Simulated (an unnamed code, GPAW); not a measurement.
# Cost against accuracy in the optics of YFeS3 (model structure), part 2 of 2

How far do the settings move the optical read-outs of YFeS3 (model structure)? The structure is a model built here, which may or may not match a known phase. It was built so: All La replaced by Y and O replaced by S in the Pm-3m structure of LaFeO3. The cell is first relaxed with the unnamed code.

GPAW 26.7.0; DFT, RPBE, plane-wave PAW (GPAW data sets), scalar-relativistic, RPA, optical limit.

So far. Step 3 (Ground state): There are states at the Fermi level within the smearing, so the occupations stay smeared and the carriers get a Drude term.

### 8. Local-field cutoff, 100 eV (continued)

The Im ε has structure finer than the step of the table below, so its rows give means over 2 eV, whole bins alone (the curve runs from 0.305 to 17.9 eV). Peaks (eV: height): base run 2.9: 11.1, 6.9: 4.26; local-field cutoff, 100 eV 2.9: 11.0, 6.9: 4.24.

The runs together. The Im ε by photon energy; means over each step:

| photon energy (eV) | base run | local-field cutoff, 100 eV |
| --- | --- | --- |
| 2 | 8.48 | 8.43 |
| 4 | 7.14 | 7.12 |
| 6 | 3.68 | 3.66 |
| 8 | 3.70 | 3.68 |
| 10 | 3.44 | 3.44 |
| 12 | 1.85 | 1.87 |
| 14 | 1.15 | 1.15 |
| 16 | 0.965 | 0.954 |

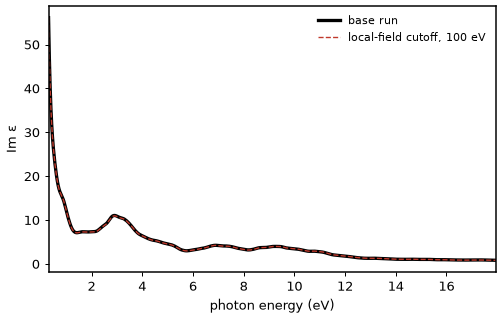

Im ε against photon energy.

### 9. Coarser mesh, 4×4×4

A change of the response mesh tests the sum over the zone.

This step: DFT, RPBE, plane-wave PAW (GPAW data sets), scalar-relativistic, bands at fixed density (GPAW 26.7.0).

nscf.py

```python
from ase.dft.bandgap import bandgap
from gpaw import GPAW, FermiDirac

calc = GPAW('gs.gpw').fixed_density(kpts={'size': (4, 4, 4), 'gamma': True}, nbands=57, convergence={'bands': 51},
                                    occupations=FermiDirac(0.05), txt='nscf.txt')
print('gap (eV)', bandgap(calc, output=None)[0])
print('direct gap (eV)', bandgap(calc, direct=True, output=None)[0])
print('top band over the Fermi level (eV)', min(calc.get_eigenvalues(kpt=k)[50] for k in range(len(calc.get_ibz_k_points()))) - calc.get_fermi_level())
calc.write('full.gpw', mode='all')
```

The run is started by

```
$ OMP_NUM_THREADS=1 python nscf.py
```

Numbers of over 12 decimals in the logs are rounded to 6 here.

The program printed:

```text
Diagonalizing LCAO Hamiltonian
Converting LCAO to pw mode
convergence criteria:
- Maximum integral of absolute [eigenst]ate change: 4e-08 eV^2 / valence electron
maximum number of iterations: 150

SCF iterations
|iter     |      energy | eigst |  dens |  magmom |
|iter:   1||             | +3.05 |       |  +2.2789|
|iter:   2||             | +1.91 |       |  +2.2789|
|iter:   3||             | +0.97 |       |  +2.2789|
[...]
|iter:  14||             | -6.97 |       |  +2.2789|
|iter:  15||             | -7.31 |       |  +2.2789|
|iter:  16||             | -7.69c|       |  +2.2789|
SCF steps: 16
  __  _  _
 | _ |_)|_||  |
 |__||  | ||/\| - 26.7.0

Versions:
  Python: 3.12.14
  ASE:    3.29.0
  Numpy:  2.5.5
  Scipy:  1.18.1
  Libxc:  7.0.0

Input parameters:
  mode=PW(ecut=450.000000),
  convergence={'bands': 51},
  gpts=array([24, 24, 24]),
  kpts=MonkhorstPack(size=(4, 4, 4), gamma=True),
  maxiter=150,
  nbands=57,
  occupations=Occupations(name='fermi-dirac', width=0.05, fixmagmom=False),
  parallel={},
  xc=XC(name='RPBE')

--- standard output ---
gap (eV) 0.0
direct gap (eV) 0.0
top band over the Fermi level (eV) 18.043484
```

### 10. Dielectric function on the coarser mesh, 4×4×4

This step: DFT, RPBE, plane-wave PAW (GPAW data sets), scalar-relativistic, RPA, optical limit (GPAW 26.7.0).

df.py

```python
from gpaw.response.df import DielectricFunction

df = DielectricFunction('full.gpw', frequencies={'type': 'nonlinear', 'domega0': 0.03, 'omega2': 8},
                        ecut=50,
                        eta=0.2,
                        nbands=51,
                        rate=0.05,
                        txt='df.txt')
for direction in ['x']:
    df.get_dielectric_function(xc='RPA', direction=direction, filename=f'df_{direction}.csv')
```

The run is started by

```
$ OMP_NUM_THREADS=1 python df.py
```

The program printed:

```text
Using integrator: PointIntegrator
NonLinearFrequencyDescriptor(from 0.000 to 65.392 eV, 498 points)
Nonperiodic BCs:  [False False False]
Using integrator: PointIntegrator
NonLinearFrequencyDescriptor(from 0.000 to 65.392 eV, 498 points)
Nonperiodic BCs:  [False False False]
Using integrator: PointIntegrator

Calculating chi0 body with:
    Ground state adapter containing:
    Number of spins: 2
    Number of kpoints: 64
    Number of irreducible kpoints: 10
    Number of completely occupied states: 13
    Number of partially occupied states: 21

[...]
Integral kind: spectral function wings

Calculating drude chi0 with:
    Number of frequency points:498
    Plasma frequency decay rate: 0.05 eV

    Ground state adapter containing:
    Number of spins: 2
    Number of kpoints: 64
    Number of irreducible kpoints: 10
    Number of completely occupied states: 13
    Number of partially occupied states: 21

Symmetries of q_c:
    Direct symmetries (Uq -> q): 48
    Indirect symmetries (TUq -> q): 0
In total 48 allowed symmetries.

10 groups of equivalent kpoints. 84.375% reduction.

Integral kind: intraband
Plasma frequency:
[[2.4+0.j 0. +0.j 0. +0.j]
 [0. +0.j 2.4+0.j 0. +0.j]
 [0. +0.j 0. +0.j 2.4+0.j]]
```

The sum runs over mesh points 0.34 Å⁻¹ apart with no interpolation, so peaks are partly noise of the mesh, and the Drude plasma energy, a sum over the Fermi surface, isn't converged.

The runs together. Table of Im ε by photon energy; read off at these points:

| photon energy (eV) | base run | dielectric function on the coarser mesh, 4×4×4 |
| --- | --- | --- |
| 1.0 | 12.3 | 5.19 |
| 2.0 | 7.38 | 8.17 |
| 2.9 | 11.1 | 12.9 |
| 3.0 | 10.9 | 12.4 |
| 4.0 | 6.43 | 7.15 |
| 5.0 | 4.60 | 4.57 |
| 6.0 | 3.21 | 3.60 |
| 6.9 | 4.25 | 4.24 |
| 7.0 | 4.21 | 4.13 |
| 8.0 | 3.35 | 3.44 |
| 9.0 | 3.88 | 3.51 |
| 10.0 | 3.46 | 3.88 |
| 11.0 | 2.79 | 2.79 |
| 12.0 | 1.79 | 1.86 |
| 13.0 | 1.31 | 1.18 |
| 14.0 | 1.09 | 0.985 |
| 15.0 | 1.05 | 1.09 |
| 16.0 | 0.966 | 0.936 |
| 17.0 | 0.909 | 0.979 |

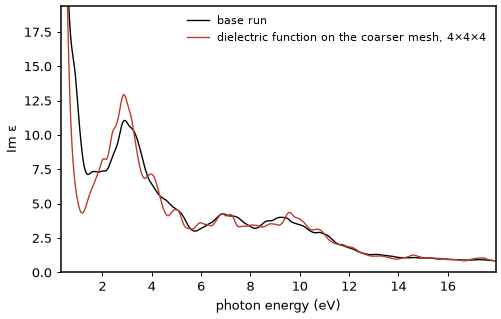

Im ε, plotted against photon energy.

### 11. Summary of results

**Reading.** The carriers' damping of 0.05 eV is typed, not computed; it shapes the response at the lowest energies. The magnetic state comes from one start and need not be the lowest. The curves end at 18 eV, about where the summed bands run out. In this version of GPAW the matrix elements of the optical limit are incomplete, which can lower ε − 1 by up to a tenth where first-row anions or d states rule, and shift it by more in d metals. GPAW's carrier term has the form −ωp²/(ω + i·rate)², which damps like twice the rate and fails at low energy, so the curves leave the lowest energies out. In the base run the sum runs over mesh points 0.17 Å⁻¹ apart with no interpolation, so peaks are partly noise of the mesh, and the Drude plasma energy, a sum over the Fermi surface, isn't converged.

[Machine, clock and banner lines and Python warnings are left out of the logs.]

[Logs are printed without paths, hosts, clocks, repeated set-up lines and the standing remarks that a program may print on its own settings, such as how far it seeks lower states.]

[Hosts, paths, dates, database ids (printed as entryN), source tags and the programs' standing remarks are cut or masked in the printed files.]
